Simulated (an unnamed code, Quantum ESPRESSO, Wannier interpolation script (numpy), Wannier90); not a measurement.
# BaZn in the unnamed code and in Quantum ESPRESSO with Wannier90, part 2 of 2

Aim: run one cell of BaZn through two programs and see how far the Hall conductivities agree.

unnamed code, and Quantum ESPRESSO with Wannier90; PBEsol, plane waves, spinors with spin–orbit coupling; Wannier interpolation.

So far. Step 4 (Interpolation on dense meshes): On the meshes from coarse to fine the spin Hall component z:xy at 300 K reads 326, 327 and 326 (hbar/e) S/cm. The last step changes it by under 1 %, so at the Fermi energy the sum has settled for this model. Step 5 (The state with spin–orbit coupling, Quantum ESPRESSO): The run, held to time reversal, converged; its Fermi energy lies at 8.51 eV on this program's zero.

### 9. Berry-phase sums

Level of this step: Wannier interpolation of PBEsol plane-wave DFT on spinors with spin-orbit coupling, PseudoDojo norm-conserving fully relativistic potentials; rigid bands, intrinsic parts (Wannier interpolation script (numpy)).

The same sums are made on Wannier90's model.

A script takes Wannier90's subspace and gauge as they are, with no iterations of its own, and reads the exact spin matrices. Pairs of states closer than 0.02 eV are damped in the spin and orbital sums (the key broadening serves the optics alone). Meshes are rounded to multiples of the Wannier mesh, and the results are averaged over the point group, which imposes its zeros and equalities. The key l_leaves_out drops the listed p shells from the orbital operator. 

The input, berry.in:

```
seed = w
model = wannier90
reduce_mesh = true
fermi_energy = 8.51056
temperature = 300
threads = 2
electrons = 14
meshes = 24 24 24  52 52 52  76 76 76
outer_window = 1.28 33.06
frozen_window = 1.28 11.51
l_leaves_out = 2 5  # p shells of the metals
broadening = 0.2
```

The run is started by

```
$ python berry.py berry.in
```

Output:

```text
Wannier interpolation of Berry-phase quantities

 bands 74, functions 36, k-points 64 (4 4 4), neighbours 6
 states in the outer window: 64 to 72; frozen: 16 to 22
 subspace: Omega_I = 47.6631 A^2 [...]; least singular value of the projections 1.72e-02; [...]; share on the trial orbitals 0.8859
 total spread 59.8813 A^2
   n      centre (A)                     spread (A^2)
   1   -0.0246   -1.0893   -0.0012     2.3699
   2    1.0894    0.0158    0.0012     2.3693
   3    0.0054    0.0004    1.0916     2.3673
   4    0.0011    0.0007   -1.0922     2.3658
   5    1.0917   -0.0246   -0.0022     2.3740
   6   -1.0923   -0.0129   -0.0018     2.3666
[...]
sums are averaged over 96 operations of the point group (48 with time reversal)
 Fermi level of the model for 14 electrons at 300 K: 8.5659 eV (+55 meV from the typed one)
 model ready after 5 s

 anomalous Hall conductivity at the Fermi level (S/cm)
   mesh            T = 0: yz          zx          xy    |  T: yz          zx          xy       seconds   points summed
   24   24   24          0.0         0.0         0.0  |         0.0         0.0         0.0      15.7     13824
   52   52   52          0.0         0.0         0.0  |         0.0         0.0         0.0       6.2      5376
   76   76   76          0.0         0.0         0.0  |         0.0         0.0         0.0      16.0     14080
 mesh 24 24 24: spin Hall z:xy x:yz y:zx     313.0     313.0     313.0; orbital    1767.8    1767.8    1767.8; Nernst   0.000   0.000   0.000
 mesh 52 52 52: spin Hall z:xy x:yz y:zx     313.3     313.3     313.3; orbital    1769.3    1769.3    1769.3; Nernst   0.000   0.000   0.000
 mesh 76 76 76: spin Hall z:xy x:yz y:zx     312.2     312.2     312.2; orbital    1768.6    1768.6    1768.6; Nernst   0.000   0.000   0.000
 largest part removed by the averaging on the shifted mesh 24 24 24 (noise of model and mesh): ahc 2, shc 17, ohc 12

 at the Fermi level, T = 300 K: states below 14.000, density of states 1.422 /eV a cell
[...]
plasma energies xx yy zz (eV):    4.789    4.789    4.789
[...]
spin Hall conductivity ((hbar/e) S/cm); rows current, columns field
   x         0.0        0.0        0.0
             0.0        0.0      312.2
             0.0     -312.2        0.0
   y         0.0        0.0     -312.2
             0.0        0.0        0.0
           312.2        0.0        0.0
   z         0.0      312.2        0.0
          -312.2        0.0        0.0
             0.0        0.0        0.0
 orbital (atom-centred) Hall conductivity ((hbar/e) S/cm); rows current, columns field
   x         0.0        0.0        0.0
             0.0        0.0     1768.6
             0.0    -1768.6        0.0
   y         0.0        0.0    -1768.6
             0.0        0.0        0.0
          1768.6        0.0        0.0
   z         0.0     1768.6        0.0
         -1768.6        0.0        0.0
             0.0        0.0        0.0
[...]
done after 43 s
```

Run time: 43 s. Hardware: 2 threads of Arm Neoverse V2, shared host; peak memory 0.35 GiB.

Counting electrons on the dense mesh moves the Fermi energy by +55 meV from the typed one; the mesh and smearing of the self-consistent run and the miss of the model all enter. All sums of the script use the moved value.

The model follows the run's bands within 1.5 eV of the Fermi energy to 24 meV r.m.s. and 86 meV at worst, inside the 50 and 400 meV that were set as limits.

On the meshes from coarse to fine the spin Hall component z:xy at 300 K reads 313, 313 and 312 (hbar/e) S/cm. The last step changes it by under 1 %, so at the Fermi energy the sum has settled for this model.

### 10. Side by side

Potentials: PAW in the unnamed code, norm-conserving in Quantum ESPRESSO. Cutoffs 420 and 1156.5 eV, self-consistent meshes 5×5×5 and 4×4×4, smearing 0.05 and 0.05 eV.

```tsv
quantity	unnamed code	Quantum ESPRESSO
spin Hall conductivity ((hbar/e) S/cm)	326	312
miss along the path near the Fermi energy, r.m.s. (eV)	0.03502	0.0235
```

The runs together, line z:xy. The spin Hall conductivity, z:xy by shift of the Fermi energy, zero at the neutral filling; values in (hbar/e) S/cm:

```tsv
shift of the Fermi energy (eV)	unnamed code	Quantum ESPRESSO
-1.50	2.1	2.7
-1.25	5.3	6
-1.00	6.7	8
-0.75	20.8	27.4
-0.50	62.4	138
-0.25	310	271
0.00	326	312
0.25	357	346
0.50	493	434
0.75	104	222
1.00	-39.6	-33.8
1.25	-81.7	-59
1.50	-63.2	-74.1
```

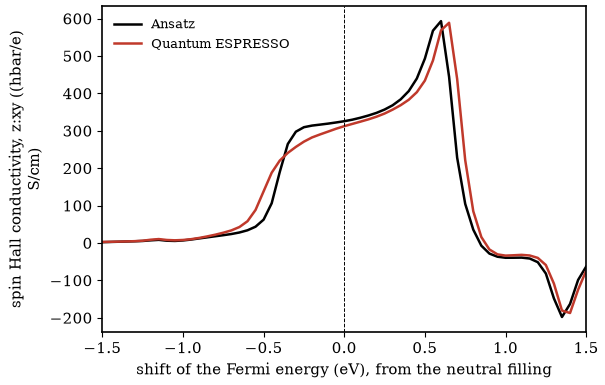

Spin Hall conductivity, z:xy, plotted against shift of the Fermi energy.

### 11. Size in conductance quanta

The volume an atom is 33.92 Å³, and its cube root, d = 3.24 Å, serves as a length scale. One conductance quantum over that length gives (e²/h)/d = 3.874×10⁻⁵ S / 3.24×10⁻⁸ cm = 1196 S/cm. The computed 312 (ħ/e) × S/cm is 0.26 of that. For a sample with a resistivity of 50 μΩ cm (σ = 2×10⁴ S/cm, a value assumed for the example) the spin Hall angle, θ = (2e/ħ) σ_s/σ, would be 2 × 312/20000 = 3.1 %; authors who leave out the factor 2 quote half of that.

### 12. What came out

| Item | Value |
| --- | --- |
| spin Hall conductivity, the unnamed code | 326 (hbar/e) S/cm |
| spin Hall conductivity, Quantum ESPRESSO | 312 (hbar/e) S/cm |

**Reading.** The spin Hall conductivities, 326 and 312, differ by 4.3 % of the larger. Over the scan the two curves (z:xy) lie furthest apart at a shift of 0.70 eV (228 against 439), which is 35 % of the larger curve's peak. Both models are summed by one script on like meshes, so this tests the states and the Wannier functions, not the sum. The spin operators differ too: projected for the unnamed code, exact for Quantum ESPRESSO. postw90, at 0 K, on coarse meshes and at the typed Fermi energy (-55 meV from the one used above), gives a spin Hall component z:xy of 302 on 12×12×12; sums at 0 K on such meshes scatter, so these are rough checks. The orbital Hall values in the logs, 1782 and 1769, rest on different operators (the key l_leaves_out is set in one alone) and can't be compared. Only the intrinsic part is computed; wherever there are carriers, scattering adds side-jump and skew parts of either sign. The cell comes from a database of computed structures and need not be a phase that has been made.

[Logs and program files are shortened in this print: banners, set-up blocks, solver, clock and traceback lines can be left out without a mark of their own.]

[Logs are printed without paths, hosts, clocks, repeated set-up lines and the standing remarks that a program may print on its own settings, such as how far it seeks lower states.]

[Hosts, paths, dates, database ids (printed as entryN), source tags and the programs' standing remarks are cut or masked in the printed files.]

[Where a cell is said to come from a database of computed structures, the database is the Materials Project.]

[Lattice constants of own cells that a recipe calls measured were typed without a cited source.]

[This study's Quantum ESPRESSO runs used version 7.5.]
